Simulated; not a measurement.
**Silicon tetrafluoride (SiF₄): inputs that go wrong**

Aim: try 3 inputs for silicon tetrafluoride (SiF₄) as typed, read how each ends, and find what has to change.

Program: an electronic-structure code, Gaussian basis. Level of theory: the settings change from run to run. These are calculated values, not measurements.

### Step 1. The geometry

The geometry comes from an earlier relaxation with PBE0-D4 in a triple-zeta def2 set; it is a stationary point.

SMILES `F[Si](F)(F)F`, 5 atoms, charge 0, spin multiplicity 1.

Atoms are counted from 1 here; the program's logs count them from 0.

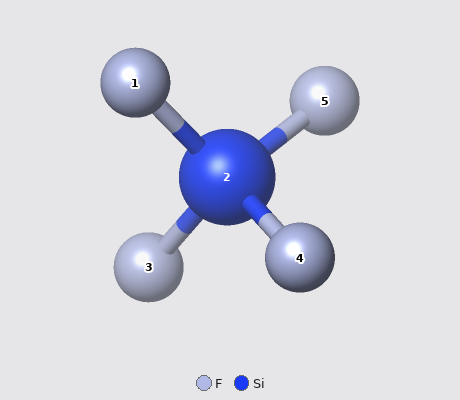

The structure; fluorine light blue, silicon blue; atoms are numbered from 1 in the order of the file.

### Step 2. Attempt 1

Contents of in.yaml:

```yaml
crystal:
  periodic: [false, false, false]
  atoms:
    - {symbol: F, position_ang: [0.155888, -0.843851, 1.294095]}
    - {symbol: Si, position_ang: [-0.016896, -0.086792, -0.012904]}
    - {symbol: F, position_ang: [-1.048406, 1.167544, 0.113685]}
    - {symbol: F, position_ang: [-0.480701, -0.993065, -1.133929]}
    - {symbol: F, position_ang: [1.411381, 0.588106, -0.415022]}
basis:
  gaussian: {orbitals: "6-311G**"}
hamiltonian: {xc: {name: rPW86-PBE}, dispersion: d3bjatm}
scf: {lower_state_search: light}
```

Launch:

```sh
$ dft run in.yaml --threads 4 --pin off --events-out ev --progress --plain --max-ram 10444MiB
```

Output:

```text
Error: <dir> can't be read: No such file or directory (os error 2)
```

It took 0.05 s on 4 threads of Arm Neoverse V2, shared host.

Diagnosis: Nothing was computed: the input was turned down at the start. Its message: «<dir> can't be read: No such file or directory (os error 2)» No basis of that name is known. The cure: choose a basis that the program's library holds for every element. Its coordinates are also moved off the relaxed structure.

### Step 3. Attempt 2

Contents of in.yaml:

```yaml
crystal:
  periodic: [false, false, false]
  atoms:
    - {symbol: F, position_ang: [0.152968, -0.806368, 1.330417]}
    - {symbol: Si, position_ang: [0.009940, -0.014725, -0.008288]}
    - {symbol: F, position_ang: [-1.037234, 1.129592, 0.173978]}
    - {symbol: F, position_ang: [-0.466935, -0.982434, -1.137625]}
    - {symbol: F, position_ang: [1.391161, 0.600234, -0.399881]}
basis:
  gaussian: {orbitals: STO-3G}
magnetization: {spin_polarized: true, initial_magnetization: 1}
hamiltonian: {xc: {name: B97}}
output: {forces: true}
```

Same command.

Output:

```text
Error: a molecule whose nuclei and cores have a total charge of 50 cannot have a net charge of 0 together with 1 unpaired electrons
```

It took 0.05 s on 4 threads of Arm Neoverse V2, shared host.

Diagnosis: Refused before any calculation. The number of unpaired electrons doesn't fit the electron count. To mend it, make charge and initial_magnetization agree: an even electron count takes an even number of unpaired electrons.

### Step 4. Attempt 3

Contents of in.yaml:

```yaml
crystal:
  periodic: [false, false, false]
  atoms:
    - {symbol: F, position_ang: [0.152968, -0.806368, 1.330417]}
    - {symbol: Si, position_ang: [0.009940, -0.014725, -0.008288]}
    - {symbol: F, position_ang: [-1.037234, 1.129592, 0.173978]}
    - {symbol: F, position_ang: [-0.466935, -0.982434, -1.137625]}
    - {symbol: F, position_ang: [0.452968, -0.506368, 1.330417]}
basis:
  gaussian: {orbitals: cc-pVDZ}
hamiltonian: {xc: {name: rPW86-PBE}, dispersion: d4}
accuracy: high
output: {forces: true}
```

The command is unchanged.

Output (excerpt; [...] marks lines left out):

```text
Functional definition: rPW86-PBE
  name "rPW86-PBE"
  cite "Murray, Lee & Langreth, J. Chem. Theory Comput. 5, 2754 (2009) doi:10.1021/ct900365q"
  cite "Perdew, Burke & Ernzerhof, Phys. Rev. Lett. 77, 3865 (1996) doi:10.1103/PhysRevLett.77.3865"
  parent pbe
[...]
1528 factors; integrals over basis functions are off by at most 3.1e-9 eV
[...]
mean field -18372.52011348 eV, -675.1776608290 hartree, gradient 9.4e-8 eV, S^2 0.000000; 1 other end points of the search recorded, 0 dependent functions left out
[...]
reference -18372.52012341 eV, -675.1776611939 hartree; 25, 25 occupied and 49, 49 virtual orbitals, 1528 factors
Total energy: -18372.61881260 eV, -675.1812879546 hartree
Atom 0 at     0.152968    -0.806368     1.330417 Å, force -1906.781525 -1916.276525    18.486540 eV/Å
Atom 1 at     0.009940    -0.014725    -0.008288 Å, force    -2.004451    14.065391   -28.315339 eV/Å
Atom 2 at    -1.037234     1.129592     0.173978 Å, force    -4.892280     4.744468    -0.671308 eV/Å
Atom 3 at    -0.466935    -0.982434    -1.137625 Å, force    -2.145567    -2.701872    -6.128288 eV/Å
Atom 4 at     0.452968    -0.506368     1.330417 Å, force  1915.823823  1900.168538    16.628395 eV/Å
Dipole moment:     0.348549    -0.606597     1.388891 e Å
```

Run time: 3.7 s. Hardware: 4 threads of Arm Neoverse V2, shared host.

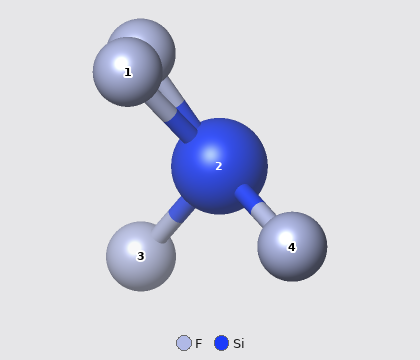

The geometry of this input.

What is wrong: It ended without an error, which proves nothing about the input. One atom was put on top of another. The shortest distance is 0.42 Å (F1–F5), against 1.56 Å in the relaxed molecule. Its energy is no property of the relaxed molecule. Cure: restore the atom's position.

### Step 5. Summary

```
attempt               level      ended                                                            cause    time
      1  rPW86-PBE/6-311G**    refused                                   no basis of that name is known  0.05 s
      2          B97/STO-3G    refused  the number of unpaired electrons doesn't fit the electron count  0.05 s
      3   rPW86-PBE/cc-pVDZ  converged                               one atom was put on top of another   3.7 s
```

In words: 2 refused, 1 converged. A refusal costs next to no computing time. The dangerous case is the input that converges on a wrong geometry, charge, spin, basis or grid: often only a look at the input shows it.
